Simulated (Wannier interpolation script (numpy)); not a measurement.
# How Pt turns charge current into spin current

Pt in the hexagonal space group P6₃/mmc, a = 2.761 Å and c = 4.792 Å. The sum runs over 78 × 78 × 39 k-points of a Wannier model, built from an LDA run with spin–orbit coupling in the unnamed code on 6 × 6 × 3 points, with Fermi occupations at 300 K. σ^z_xy is the flow along x of spin along z, driven by a field along y. Values are in (ħ/e) S/cm and double in the other common unit, ħ/2e. Here x lies along a and z along c.

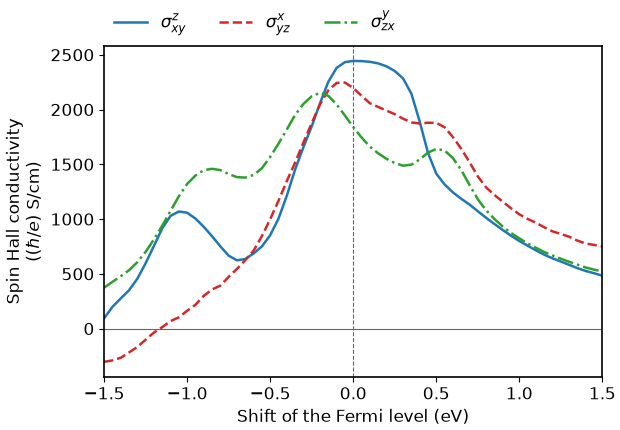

At the Fermi level the component σ^z_xy is 2440 (ħ/e) S/cm. Within 0.1 eV to either side it stays between 2380 and 2440 (ħ/e) S/cm. σ^z_xy keeps its sign over the range shown. Other potentials or Wannier functions can move such values by a tenth or more. The other components shown are σ^x_yz = 2200 and σ^y_zx = 1840 (ħ/e) S/cm at the Fermi level, so the response depends on how spin and current lie to the crystal axes. Across the transition series the intrinsic value tends to be negative up to about half filling of the d shell and positive beyond. Pt, with 10 valence electrons, follows that rule. Moving along the axis means filling or emptying the same bands, so it only hints at what an alloy would do. The sum holds the intrinsic contribution only, without scattering. This is not the usual form of Pt, which has the space group Fm3̄m.

Values given without a source come from calculations.

The run (Wannier interpolation script, sums over meshes up to 78×78×39, LDA, spin-orbit, Pt, 2 atoms, k-mesh 6×6×3, cutoff 420 eV) took 66 s on 2 threads of Arm Neoverse V2, shared host. The earlier runs whose files it reads are not counted.
